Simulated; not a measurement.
**Charge state +1 of Pb_Ga in GaN (F-43m)**

Wanted: the geometry of Pb_Ga at charge +1 in GaN (F-43m), and the states that it brings. We take a cell of 54 host atoms with 1 Ga taken out and 1 Pb put in.

Calculated with an electronic-structure code; plane-wave PAW DFT, r2SCAN; relaxation and single points of a defect supercell at fixed charge in a uniform background.

## Step 1: Set-up

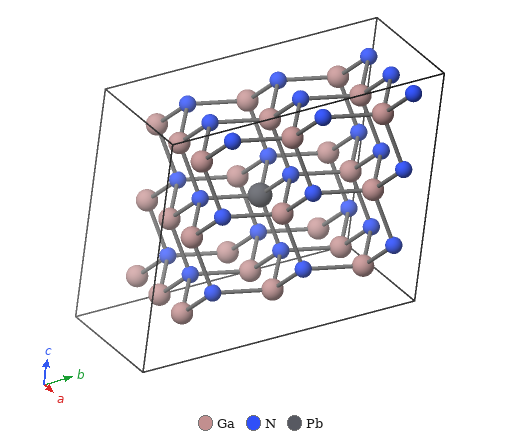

Start, viewed slightly off an axis; gallium pink, nitrogen blue, lead dark grey.

The cell holds 54 atoms: 26 Ga, 27 N and 1 Pb. Its edges and angles: a = 9.542 Å, b = 9.542 Å, c = 9.542 Å, α = 60.0°, β = 60.0°, γ = 60.0°. It derives from GaN (space group F-43m). Nearest the centre at fractional (0.333, 0.667, 0.667): Pb35 at 0.00 Å, N30 at 1.95 Å, N18 at 1.95 Å, N34 at 1.95 Å, N36 at 1.95 Å, Ga33 at 3.18 Å, Ga17 at 3.18 Å, Ga29 at 3.18 Å. The cell carries charge +1.

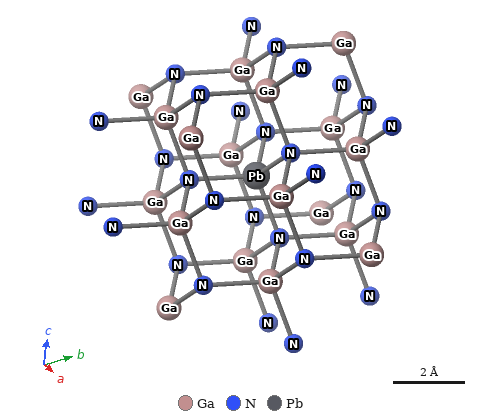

The atoms within 5 Å of the centre.

As a file:

```xyz
54
Lattice="0.0000 6.7473 6.7473 6.7473 0.0000 6.7473 6.7473 6.7473 0.0000" Properties=species:S:1:pos:R:3 pbc="T T T"
Ga    0.0000    0.0000    0.0000
N     1.1245    1.1245    1.1245
Ga    2.2491    2.2491    0.0000
N     3.3736    3.3736    1.1245
Ga    4.4982    4.4982    0.0000
N     5.6227    5.6227    1.1245
Ga    2.2491    0.0000    2.2491
N     3.3736    1.1245    3.3736
Ga    4.4982    2.2491    2.2491
N     5.6227    3.3736    3.3736
Ga    6.7473    4.4982    2.2491
N     7.8718    5.6227    3.3736
Ga    4.4982    0.0000    4.4982
N     5.6227    1.1245    5.6227
Ga    6.7473    2.2491    4.4982
N     7.8718    3.3736    5.6227
Ga    8.9964    4.4982    4.4982
N    10.1209    5.6227    5.6227
Ga    0.0000    2.2491    2.2491
N     1.1245    3.3736    3.3736
Ga    2.2491    4.4982    2.2491
N     3.3736    5.6227    3.3736
Ga    4.4982    6.7473    2.2491
N     5.6227    7.8718    3.3736
Ga    2.2491    2.2491    4.4982
N     3.3736    3.3736    5.6227
Ga    4.4982    4.4982    4.4982
N     5.6227    5.6227    5.6227
Ga    6.7473    6.7473    4.4982
N     7.8718    7.8718    5.6227
Ga    4.4982    2.2491    6.7473
N     5.6227    3.3736    7.8718
Ga    6.7473    4.4982    6.7473
N     7.8718    5.6227    7.8718
Pb    8.9964    6.7473    6.7473
N    10.1209    7.8718    7.8718
Ga    0.0000    4.4982    4.4982
N     1.1245    5.6227    5.6227
Ga    2.2491    6.7473    4.4982
N     3.3736    7.8718    5.6227
Ga    4.4982    8.9964    4.4982
N     5.6227   10.1209    5.6227
Ga    2.2491    4.4982    6.7473
N     3.3736    5.6227    7.8718
Ga    4.4982    6.7473    6.7473
N     5.6227    7.8718    7.8718
Ga    6.7473    8.9964    6.7473
N     7.8718   10.1209    7.8718
Ga    4.4982    4.4982    8.9964
N     5.6227    5.6227   10.1209
Ga    6.7473    6.7473    8.9964
N     7.8718    7.8718   10.1209
Ga    8.9964    8.9964    8.9964
N    10.1209   10.1209   10.1209
```

Known beforehand: the electronic dielectric constant, 6.00, and the static one, 10.56, computed on the host (DFPT, PBEsol, on the r2SCAN cell), and a cell off the functional's own equilibrium shifts the ionic part.

The cell's shortest repeat is 9.5 Å.

## Step 2: Relaxing the atoms, r2SCAN

Each atom starts 0.05 Å or so off its site in a random direction: a symmetric start keeps its symmetry, and would miss off-centre moves and Jahn–Teller distortions. Forces are taken on a 2×2×2 shifted mesh. The cell holds 1 electron fewer than the neutral one, with a uniform background that keeps it neutral on the whole.

qp1.relax/input.yaml

```yaml
crystal:
  lattice:
    - [0.0, 6.74729083, 6.74729083]
    - [6.74729083, 0.0, 6.74729083]
    - [6.74729083, 6.74729083, 0.0]
  atoms:
    - { symbol: Ga, position: [0.0, 0.0, 0.0] }
    - { symbol: "N", position: [0.08333333, 0.08333333, 0.08333333] }
    - { symbol: Ga, position: [0.0, 0.0, 0.33333333] }
    - { symbol: "N", position: [0.08333333, 0.08333333, 0.41666667] }
    - { symbol: Ga, position: [0.0, 0.0, 0.66666667] }
    - { symbol: "N", position: [0.08333333, 0.08333333, 0.75] }
    - { symbol: Ga, position: [0.0, 0.33333333, 0.0] }
    - { symbol: "N", position: [0.08333333, 0.41666667, 0.08333333] }
    - { symbol: Ga, position: [0.0, 0.33333333, 0.33333333] }
    - { symbol: "N", position: [0.08333333, 0.41666667, 0.41666667] }
    - { symbol: Ga, position: [0.0, 0.33333333, 0.66666667] }
    - { symbol: "N", position: [0.08333333, 0.41666667, 0.75] }
    - { symbol: Ga, position: [0.0, 0.66666667, 0.0] }
    - { symbol: "N", position: [0.08333333, 0.75, 0.08333333] }
    - { symbol: Ga, position: [0.0, 0.66666667, 0.33333333] }
    - { symbol: "N", position: [0.08333333, 0.75, 0.41666667] }
    - { symbol: Ga, position: [0.0, 0.66666667, 0.66666667] }
    - { symbol: "N", position: [0.08333333, 0.75, 0.75] }
    - { symbol: Ga, position: [0.33333333, 0.0, 0.0] }
    - { symbol: "N", position: [0.41666667, 0.08333333, 0.08333333] }
    - { symbol: Ga, position: [0.33333333, 0.0, 0.33333333] }
    - { symbol: "N", position: [0.41666667, 0.08333333, 0.41666667] }
    - { symbol: Ga, position: [0.33333333, 0.0, 0.66666667] }
    - { symbol: "N", position: [0.41666667, 0.08333333, 0.75] }
    - { symbol: Ga, position: [0.33333333, 0.33333333, 0.0] }
    - { symbol: "N", position: [0.41666667, 0.41666667, 0.08333333] }
    - { symbol: Ga, position: [0.33333333, 0.33333333, 0.33333333] }
    - { symbol: "N", position: [0.41666667, 0.41666667, 0.41666667] }
    - { symbol: Ga, position: [0.33333333, 0.33333333, 0.66666667] }
    - { symbol: "N", position: [0.41666667, 0.41666667, 0.75] }
    - { symbol: Ga, position: [0.33333333, 0.66666667, 0.0] }
    - { symbol: "N", position: [0.41666667, 0.75, 0.08333333] }
    - { symbol: Ga, position: [0.33333333, 0.66666667, 0.33333333] }
    - { symbol: "N", position: [0.41666667, 0.75, 0.41666667] }
    - { symbol: Pb, position: [0.33333333, 0.66666667, 0.66666667] }
    - { symbol: "N", position: [0.41666667, 0.75, 0.75] }
    - { symbol: Ga, position: [0.66666667, 0.0, 0.0] }
    - { symbol: "N", position: [0.75, 0.08333333, 0.08333333] }
    - { symbol: Ga, position: [0.66666667, 0.0, 0.33333333] }
    - { symbol: "N", position: [0.75, 0.08333333, 0.41666667] }
    - { symbol: Ga, position: [0.66666667, 0.0, 0.66666667] }
    - { symbol: "N", position: [0.75, 0.08333333, 0.75] }
    - { symbol: Ga, position: [0.66666667, 0.33333333, 0.0] }
    - { symbol: "N", position: [0.75, 0.41666667, 0.08333333] }
    - { symbol: Ga, position: [0.66666667, 0.33333333, 0.33333333] }
    - { symbol: "N", position: [0.75, 0.41666667, 0.41666667] }
    - { symbol: Ga, position: [0.66666667, 0.33333333, 0.66666667] }
    - { symbol: "N", position: [0.75, 0.41666667, 0.75] }
    - { symbol: Ga, position: [0.66666667, 0.66666667, 0.0] }
    - { symbol: "N", position: [0.75, 0.75, 0.08333333] }
    - { symbol: Ga, position: [0.66666667, 0.66666667, 0.33333333] }
    - { symbol: "N", position: [0.75, 0.75, 0.41666667] }
    - { symbol: Ga, position: [0.66666667, 0.66666667, 0.66666667] }
    - { symbol: "N", position: [0.75, 0.75, 0.75] }
  host:
    repeats: [3, 3, 3]
    atoms:
      - { symbol: Ga, position: [0.0, 0.0, 0.0] }
      - { symbol: "N", position: [0.25, 0.25, 0.25] }
total_charge: 1
basis:
  ecutwfc: 500
  xc_grid: 2
hamiltonian:
  xc: r2scan
  pseudopotentials: { kind: paw, paw: { folder: soft_1 } }
kpoints:
  mp_grid: { grid: [2, 2, 2], shift: [0.5, 0.5, 0.5] }
scf:
  occupations: { method: fixed }
  max_iter: 100
output:
  forces: true
  charged_corrections:
    epsilon: 6.0
    static_epsilon: 10.56
    defect_position: [0.333333, 0.666667, 0.666667]
relax:
  f_tol: 0.02
  max_steps: 80
  random_displacement: { amplitude: 0.05, seed: 2918 }
checkpoint:
  write: "../qp1.relax.run"
  compress: false
  write_wavefunctions: true
  write_every: 100000
```

Command:

```sh
> dft run input.yaml --threads 4 --pin off --max-ram 15073MiB --backend cpu --events-out ev --progress --plain --runs-dir out
```

Numbers of over 12 decimals in the logs are rounded to 6 here.

Output:

```text
[... repeated set-up lines and file paths are left out, and long positions are rounded to six places ...]
Engine: dft, aarch64-unknown-linux-gnu
Pseudopotentials: kind: paw
Pseudopotential: Ga, paw, valence charge 13, recommended cutoff 500 eV (meta_gga), soft_1/Ga.paw
Pseudopotential: N, paw, valence charge 5, recommended cutoff 500 eV (meta_gga), soft_1/N.paw
Pseudopotential: Pb, paw, valence charge 14, recommended cutoff 500 eV (meta_gga), soft_1/Pb.paw
Functional definition: r2SCAN
  parameter k0 = 0.174
  parameter k1 = 0.065
  parameter a1 = 4.9479
  exchange = r2scan_x(k0 = k0, k1 = k1, a1 = a1)
  correlation = r2scan_c
Crystal: 54 atoms, lattice volume = 614.353 Å³
Basis set: ecut = 500 eV, 15593 PW (Γ), exchange–correlation on 144×144×144 points (8 copies of the dense FFT grid, shifted against one another)
Bands: 297, of which v1, the nominal top of the filled ones, is band 243 counted from 1 (242 counted from 0)
Symmetry: 1 space group operations
k-points: 4 of 8 (time reversal used)
Non-local potential: Ga, projectors of the file, l = 0: 2, l = 1: 2, l = 2: 3, l = 3: 1
Non-local potential: N, projectors of the file, l = 0: 2, l = 1: 2, l = 2: 1
Non-local potential: Pb, projectors of the file, l = 0: 2, l = 1: 2, l = 2: 2, l = 3: 1
PAW form: soft (Blöchl's): semilocal exchange-correlation on the pseudo side does not see the compensation charge
PAW frozen core: Ga, regenerated for the run's functional (the file was generated under x = pbe(κ = 0.804, μ = 0.219515), c = pbe(β = 0.066725))
PAW frozen core: N, regenerated for the run's functional (the file was generated under x = pbe(κ = 0.804, μ = 0.219515), c = pbe(β = 0.066725))
PAW frozen core: Pb, regenerated for the run's functional (the file was generated under x = pbe(κ = 0.804, μ = 0.219515), c = pbe(β = 0.066725))
PAW one-centre angular grid: Ga, 590 points (default); XC on 160 Gauss nodes
PAW one-centre angular grid: N, 302 points (default); XC on 160 Gauss nodes
PAW one-centre angular grid: Pb, 590 points (default); XC on 160 Gauss nodes
Initial density: superposition of atomic densities (chi_scale 0.1, normalization cell, long waves kept (reshape's long-wave potential 0.18 eV rms))
Initial wavefunctions: pseudopotential atomic-orbital guess
Functional: x = r2scan, c = r2scan; τ floored in thin density (d = 2e-4 eV/Å³)
SCF iter   1: F=—  HF=-120916.665233 eV  |F-HF|=—  |Δ(HF+E_count)|=         —  Δρ=1.24e-1  dr2=7.81e1  dr2_τ=8.03e0  ethr=3.10e-3  ⟨swp⟩=5.0  Hψ=3777  notcnv=0  defer=208
preconditioner: auto → Resta (q_TF=auto, 2.624 Å⁻¹)  ε∞=4.3  [insulator: Δε(μ)=3.019 eV  Ē_g=18.045 eV  n_scr=168 (ndim 8)  ℏωp=33.0 eV  f_vac=0.000  ε∞_Penn≈4.3]
SCF iter   2: F=—  HF=-120898.797130 eV  |F-HF|=—  |Δ(HF+E_count)|=    1.79e1  Δρ=5.39e-2  dr2=1.12e1  dr2_τ=1.08e0  ethr=3.10e-3  ⟨swp⟩=3.8  Hψ=2307  notcnv=0  defer=205
SCF iter   3: F=—  HF=-120899.073620 eV  |F-HF|=—  |Δ(HF+E_count)|=   2.76e-1  Δρ=1.84e-2  dr2=1.76e0  dr2_τ=1.17e-1  ethr=2.31e-3  ⟨swp⟩=3.2  Hψ=1454  notcnv=0  defer=204
SCF iter   4: F=—  HF=-120898.896645 eV  |F-HF|=—  |Δ(HF+E_count)|=   1.77e-1  Δρ=4.24e-3  dr2=6.61e-2  dr2_τ=3.27e-3  ethr=3.62e-4  ⟨swp⟩=5.0  Hψ=2286  notcnv=0  defer=208
SCF iter   5: F=—  HF=-120898.941343 eV  |F-HF|=—  |Δ(HF+E_count)|=   4.47e-2  Δρ=1.56e-3  dr2=1.53e-2  dr2_τ=1.62e-3  ethr=1.36e-5  ⟨swp⟩=3.0  Hψ=2285  notcnv=0  defer=208
SCF iter   6: F=—  HF=-120898.936140 eV  |F-HF|=—  |Δ(HF+E_count)|=   5.20e-3  Δρ=3.67e-4  dr2=8.16e-4  dr2_τ=5.69e-5  ethr=3.14e-6  ⟨swp⟩=3.0  Hψ=2043  notcnv=0  defer=208
SCF iter   7: F=—  HF=-120898.936241 eV  |F-HF|=—  |Δ(HF+E_count)|=   1.01e-4  Δρ=1.12e-4  dr2=4.36e-5  dr2_τ=2.63e-6  ethr=1.68e-7  ⟨swp⟩=3.0  Hψ=2083  notcnv=0  defer=207
SCF iter   8: F=—  HF=-120898.936311 eV  |F-HF|=—  |Δ(HF+E_count)|=   7.02e-5  Δρ=5.41e-5  dr2=1.56e-5  dr2_τ=1.68e-6  ethr=2.06e-9  ⟨swp⟩=6.0  Hψ=5171  notcnv=0
SCF iter   9: F=-120898.936310 eV  HF=-120898.936311 eV  |F-HF|=1.41e-6  |Δ(HF+E_count)|=   5.50e-7  Δρ=2.02e-5  dr2=2.46e-6  dr2_τ=3.02e-7  ethr=2.06e-9  ⟨swp⟩=5.0  Hψ=4237  notcnv=0
SCF 1 converged in 9 iterations: F = -120898.936310 eV  dr2 = 2.46e-6
  greatest PAW one-centre occupation: 0.994 electrons in one spin orbital (limit 2), on the Ga atom at site 4 (counted from 0), in its partial waves of l = 2
relax step   1: F+E_penalty+E_count = -120898.93631000 eV  Δ(F+E_penalty+E_count) = +0.000e0 eV  max|allowed force component| = 4.942e0 eV/Å  Δτ_max = 0.0000 Å  (9 SCF iters, dr2 threshold 1.00e-5 eV, accepted)
[... the SCF cycles and remarks between the steps are left out from here to the last step ...]
relax step   2: F+E_penalty+E_count = -120901.71723577 eV  Δ(F+E_penalty+E_count) = -2.781e0 eV  max|allowed force component| = 1.124e0 eV/Å  Δτ_max = 0.1867 Å  (7 SCF iters, dr2 threshold 1.00e-4 eV, accepted)
relax step   3: F+E_penalty+E_count = -120902.05355261 eV  Δ(F+E_penalty+E_count) = -3.363e-1 eV  max|allowed force component| = 1.133e-1 eV/Å  Δτ_max = 0.0409 Å  (6 SCF iters, dr2 threshold 7.90e-5 eV, accepted)
relax step   4: F+E_penalty+E_count = -120902.05830228 eV  Δ(F+E_penalty+E_count) = -4.750e-3 eV  max|allowed force component| = 8.253e-3 eV/Å  Δτ_max = 0.0069 Å  (6 SCF iters, dr2 threshold 8.03e-7 eV, accepted)
iter 1 solved again at ethr=1.32e-10 eV; its pass at ethr=3.10e-3 eV (dr2=6.39e-7 eV) is discarded
SCF iter   1: F=—  HF=-120902.058303 eV  |F-HF|=—  |Δ(HF+E_count)|=         —  Δρ=9.48e-6  dr2=6.40e-7  dr2_τ=7.30e-8  ethr=1.32e-10  ⟨swp⟩=1.0  Hψ=3004  notcnv=0  defer=198
SCF iter   2: F=—  HF=-120902.058303 eV  |F-HF|=—  |Δ(HF+E_count)|=   9.21e-8  Δρ=3.73e-6  dr2=1.05e-7  dr2_τ=1.63e-8  ethr=1.32e-10  ⟨swp⟩=2.0  Hψ=1962  notcnv=0  defer=198
SCF iter   3: F=-120902.058303 eV  HF=-120902.058303 eV  |F-HF|=1.92e-9  |Δ(HF+E_count)|=   1.03e-8  Δρ=2.36e-6  dr2=4.33e-8  dr2_τ=7.74e-10  ethr=2.06e-11  ⟨swp⟩=4.0  Hψ=3152  notcnv=0
SCF 5 converged in 3 iterations: F = -120902.058303 eV  dr2 = 4.33e-8
relax step   5: F+E_penalty+E_count = -120902.05830264 eV  Δ(F+E_penalty+E_count) = -3.654e-7 eV  max|allowed force component| = 8.299e-3 eV/Å  Δτ_max = 0.0000 Å  (3 SCF iters, accepted)
NSCF: frozen V_eff on 4 k-points
the band table was solved once a step of the walk had ended and its energy, with any forces and stress, was formed, with the checks that follow a solve (4816 applications of the Hamiltonian). They found nothing against the state; [...]
iter 1 solved again at ethr=8.91e-12 eV; its pass at ethr=3.10e-3 eV (dr2=4.33e-8 eV) is discarded
SCF iter   1: F=—  HF=-120902.058303 eV  |F-HF|=—  |Δ(HF+E_count)|=         —  Δρ=2.36e-6  dr2=4.33e-8  dr2_τ=7.74e-10  ethr=8.91e-12  ⟨swp⟩=1.0  Hψ=3304  notcnv=0
SCF iter   2: F=-120902.058303 eV  HF=-120902.058303 eV  |F-HF|=1.19e-9  |Δ(HF+E_count)|=   5.34e-9  Δρ=1.59e-6  dr2=2.01e-8  dr2_τ=2.82e-10  ethr=8.91e-12  ⟨swp⟩=3.0  Hψ=3138  notcnv=0
SCF 6 converged in 2 iterations: F = -120902.058303 eV  dr2 = 2.01e-8
NSCF: frozen V_eff on 4 k-points
the band table was solved once a step of the walk had ended and its energy, with any forces and stress, was formed, with the checks that follow a solve (3616 applications of the Hamiltonian). They found nothing against the state; [...]
SCF converged after 2 iterations
Free energy (F): -120902.058303 eV
Harris-Foulkes:  -120902.058303 eV  (|F-HF|=1.19e-9)
Internal energy: -120902.058303 eV  (E = F + TS)
E sigma→0 (E₀):  -120902.058303 eV
Fermi energy:    9.673281 eV
--- Per-component energies (eV) ---
  E_band       = -289.443406
  E_kinetic    = 6675.996283
  E_local      = -37600.517907  (includes V_loc(G=0)·N_el)
  E_nonlocal   = -1031.759988
  E_hartree    = 23693.712810
  E_xc         = -3254.761268
  E_vxc        = -3861.324542  (∫ρ·V_xc dr)
  E_paw        = -66239.016474  (= ΣΔE_a)
  E_vpaw       = -12072.256491  (= ΣTr[D̂ρ^β])
  E_aug_tail   = 0.000449  (compensation charges beyond the density's cutoff)
  E_vtau       = 212.993525  (kinetic-family band-sum trace: ∫τ·v_τ [+ j·A + Jᵃ·Aᵃ] dr)
  E_ewald      = -43128.899561
  E_core_change = -16.812647  (= ΣΔE_core)
  E_smearing   = -0.000000  (= −TS)
  E_closure    = 0.000000  (closes the sum)
  E_deformation_potential = 18.398760  (in the stress; not in F)
  Σ components = -120902.058303   (vs F -120902.058303, Δ=0.00e0)
--- Forces (eV/Å), atoms counted from 1 ---
  atom   1  Ga     0.00091527     0.00028358     0.00082414
  atom   2  N      0.00077428     0.00039591    -0.00002619
  [... 14 atoms left out ...]
  atom  17  Ga    -0.00230800     0.00000268     0.00107845
  atom  18  N     -0.00623036    -0.00324950    -0.00158278
  [... 6 atoms left out ...]
  atom  25  Ga    -0.00014896     0.00048922    -0.00177303
  [... 3 atoms left out ...]
  atom  29  Ga     0.00063845    -0.00275986     0.00119832
  atom  30  N     -0.00323531    -0.00601345    -0.00284671
  [... 2 atoms left out ...]
  atom  33  Ga     0.00106986     0.00125032    -0.00167083
  atom  34  N     -0.00077817    -0.00107000    -0.00699539
  atom  35  Pb    -0.00297103     0.00093385    -0.00202395
  atom  36  N      0.00696471     0.00445757     0.00841008
  [... 10 atoms left out ...]
  atom  47  Ga    -0.00126862     0.00087035     0.00148567
  [... 7 atoms left out ...]
  max |Σ_I F_I| component: 6.33e-3 eV/Å
--- Charged-cell corrections in eV (Makov–Payne, q = +1.000 e, ε = 10.560) ---
  F (periodic)     = -120902.058303  (uncorrected; the corrections below are reported, never added to it)
  E_corr1          = +0.231646  (monopole, q²α_M/2εL)
  F Makov-Payne    = -120901.826657  (F + E_corr1; no measured alignment; for a localised charge, not one spread in a band: unchecked)
  no potential alignment in this run, which stands beside a crystal: run the host's input off dft write-host-input, and read the two finished runs by dft place-levels (neither reads a slab, a wire or a sheet, whose cell leaves a vacuum)
--- Band table (eV) ---
  k-point 0: bands = ["-7.8708", "-7.8662", "-7.8659", "-7.1069", [... 289 left out ...] "19.0234", "19.1912", "19.3835", "20.2202"]
  k-point 1: bands = ["-7.8731", "-7.8662", "-7.8653", "-7.0357", [... 289 left out ...] "18.7730", "18.8967", "19.3456", "19.5965"]
  [... further k-points left out ...]
--- Relaxed structure (5 steps of the walk, 5 accepted, 0 SCFs on fresh bases) ---
  F+E_penalty+E_count = -120902.05830264 eV   max|allowed force component| = 8.299e-3 eV/Å
  atoms:
    - { symbol: Ga, position: [-0.000526, -0.000374, 0.000706] }
    - { symbol: N, position: [0.083369, 0.082524, 0.083575] }
    [... 14 atoms left out ...]
    - { symbol: Ga, position: [-0.004898, 0.664946, 0.666013] }
    - { symbol: N, position: [0.060617, 0.756768, 0.757838] }
    [... 6 atoms left out ...]
    - { symbol: Ga, position: [0.332254, 0.327822, 0.006968] }
    [... 3 atoms left out ...]
    - { symbol: Ga, position: [0.332275, 0.327808, 0.666002] }
    - { symbol: N, position: [0.424058, 0.393397, 0.757796] }
    [... 2 atoms left out ...]
    - { symbol: Ga, position: [0.332270, 0.664962, 0.328815] }
    - { symbol: N, position: [0.424088, 0.756798, 0.394319] }
    - { symbol: Pb, position: [0.333220, 0.666016, 0.666934] }
    - { symbol: N, position: [0.424124, 0.756788, 0.757869] }
    [... 10 atoms left out ...]
    - { symbol: Ga, position: [0.673229, 0.327804, 0.666000] }
    [... 7 atoms left out ...]
```

Run time: 5.3 min. Hardware: 4 threads of Arm Neoverse V1, shared host; peak memory 5.2 GiB; 21 min of CPU time.

Step by step:

```tsv
step	energy less that of the first step (eV)	largest force component (eV/Å)
1	0.0000	4.9419
2	-2.7809	1.1241
3	-3.1172	0.1133
4	-3.1220	0.0083
5	-3.1220	0.0083
```

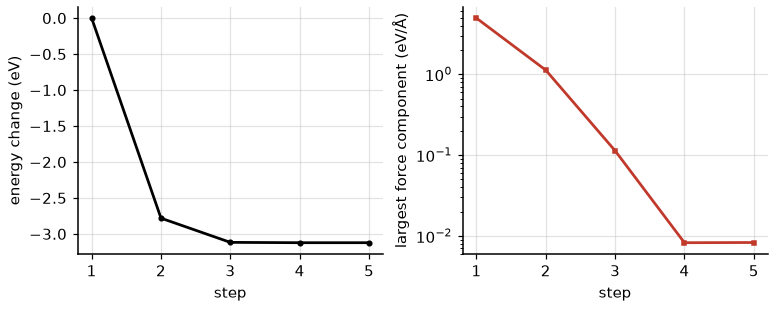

Energy and largest force along the relaxation.

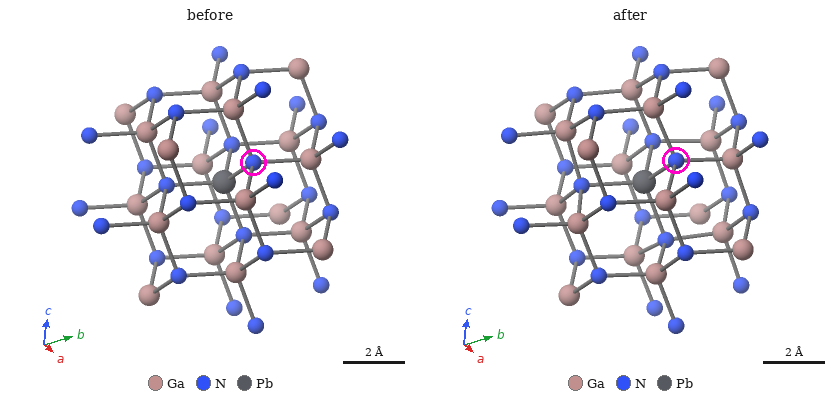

Before and after: the atoms that start within 5 Å of the centre. N36, which moves most, is ringed if it is among them.

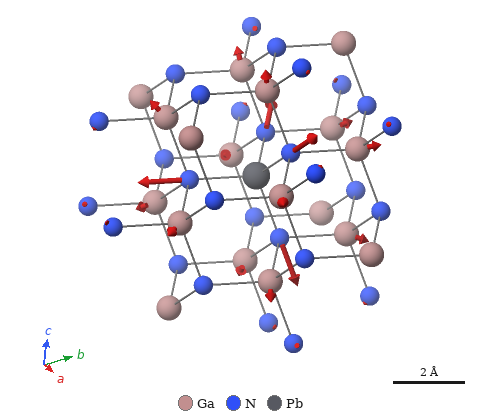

Displacements in the relaxation from the typed sites near the centre, exaggerated, the mean shift taken out; the longest in the cell stands for 0.18 Å.

The atoms that moved most (Å, from the sites as typed, ahead of the random displacement, the mean shift of all atoms taken out):

```tsv
atom	dx	dy	dz	length
N36	0.102	0.102	0.102	0.177
N34	-0.102	-0.102	0.102	0.176
N18	0.102	-0.102	-0.102	0.176
N30	-0.101	0.101	-0.101	0.175
Ga13	0.039	0.013	-0.039	0.057
Ga21	0.013	-0.039	0.039	0.056
Ga31	0.039	0.039	-0.013	0.056
Ga51	-0.039	0.013	0.039	0.056
```

The largest force component ends at 0.0083 eV/Å, within the tolerance of 0.02 eV/Å. The energy fell by 3.12 eV, counted from the randomly displaced start.

Neighbours of Pb35 at the end:

```tsv
atom	distance (Å)
N18	2.124
N36	2.124
N34	2.124
N30	2.124
Ga23	3.235
Ga21	3.235
Ga5	3.235
Ga53	3.235
Ga31	3.235
Ga51	3.236
Ga47	3.236
Ga17	3.236
Ga13	3.236
Ga25	3.236
Ga33	3.236
Ga29	3.236
```

(Part 1 of 2 ends here.)

[Logs are printed without paths, hosts, clocks, repeated set-up lines and the standing remarks that a program may print on its own settings, such as how far it seeks lower states.]

[Hosts, paths, dates, database ids (printed as entryN), source tags and the programs' standing remarks are cut or masked in the printed files.]

[A defect's name tells the site on which it was built; relaxed atoms can leave that site.]

[For some hosts the program warned that the k-mesh of the response run may be too coarse for force constants and the static dielectric constant; such warnings are not shown here.]
